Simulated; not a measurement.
CH4ClSi (charge −1): single-point calculation

- system: CH4ClSi, charge −1
- method: RKS B3LYP-D4/def2-TZVPPD

The geometry comes from this level: PBE0-D4/def2-TZVPD.

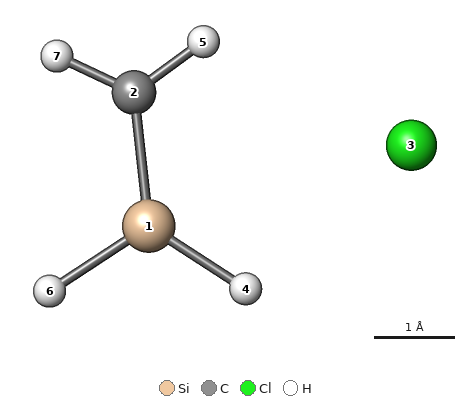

Fig. 1: The input geometry (ball-and-stick view, seen on its broad side; atoms are numbered from 1 in the order of the input).

The input
```yaml
crystal:
  periodic: [false, false, false]
  atoms:
    - {symbol: Si, position_ang: [-0.597001, -0.044588, -0.020341]}
    - {symbol: C, position_ang: [1.016414, 0.199070, 0.466604]}
    - {symbol: Cl, position_ang: [0.416613, -3.340129, 0.422964]}
    - {symbol: H, position_ang: [-1.343885, -1.299559, -0.195123]}
    - {symbol: H, position_ang: [1.639473, -0.659226, 0.694428]}
    - {symbol: H, position_ang: [-1.396172, 1.185985, -0.319676]}
    - {symbol: H, position_ang: [1.446257, 1.191571, 0.555923]}
basis:
  gaussian: {orbitals: "def2-TZVPPD.json"}
total_charge: -1
hamiltonian: {xc: {name: B3LYP}, dispersion: d4}
```

Run on 2 threads of Arm Neoverse V2, 23 GiB of memory available, shared host.

Command:
```bash
dft run in.yaml --threads 2 --pin off --events-out ev --progress --plain --max-ram 4352MiB
```

Output
```
Functional definition: B3LYP
  name "B3LYP"
  cite "Stephens, Devlin, Chabalowski & Frisch, J. Phys. Chem. 98, 11623 (1994) doi:10.1021/j100096a001"
  cite "Becke, Phys. Rev. A 38, 3098 (1988) doi:10.1103/PhysRevA.38.3098"
  cite "Lee, Yang & Parr, Phys. Rev. B 37, 785 (1988) doi:10.1103/PhysRevB.37.785"
  cite "Vosko, Wilk & Nusair, Can. J. Phys. 58, 1200 (1980) doi:10.1139/p80-159"
  parameter a0 = 0.2
  parameter ax = 0.72
  parameter ac = 0.81
  exchange = (1 - a0 - ax)*slater_x + ax*b88_x + a0*exact_x
  correlation = (1 - ac)*vwn_rpa_c + ac*lyp_c
1059 factors; their error is unknown
mean field evaluation 1: about -21499.8830 eV, gradient 4.5e1 eV
mean field evaluation 2: about -21484.8273 eV, gradient 7.7e1 eV
mean field evaluation 4: about -21505.1352 eV, gradient 3.4e0 eV
mean field evaluation 8: about -21505.1665 eV, gradient 1.2e-1 eV
mean field evaluation 16: about -21505.1995 eV, gradient 2.1e-4 eV
mean field -21505.19947849 eV, -790.3015040869 hartree, gradient 4.9e-5 eV, S^2 0.000000; 0 other end points of the search recorded, 0 dependent functions left out
reference -21505.19974425 eV, -790.3015138531 hartree; 21, 21 occupied and 183, 183 virtual orbitals, 1059 factors
Total energy: -21505.45018068 eV, -790.3107172223 hartree
```

Summary

| quantity | value |
| --- | --- |
| outcome | converged |
| total energy | −21505.4502 eV |
| mean-field energy | −21505.1997 eV |
| dispersion energy | −0.2504 eV |
| SCF solution under orbital rotations | stable |
| wall time | 3.7 s (CPU time 7.1 s) |
| peak memory | 0.43 GiB |
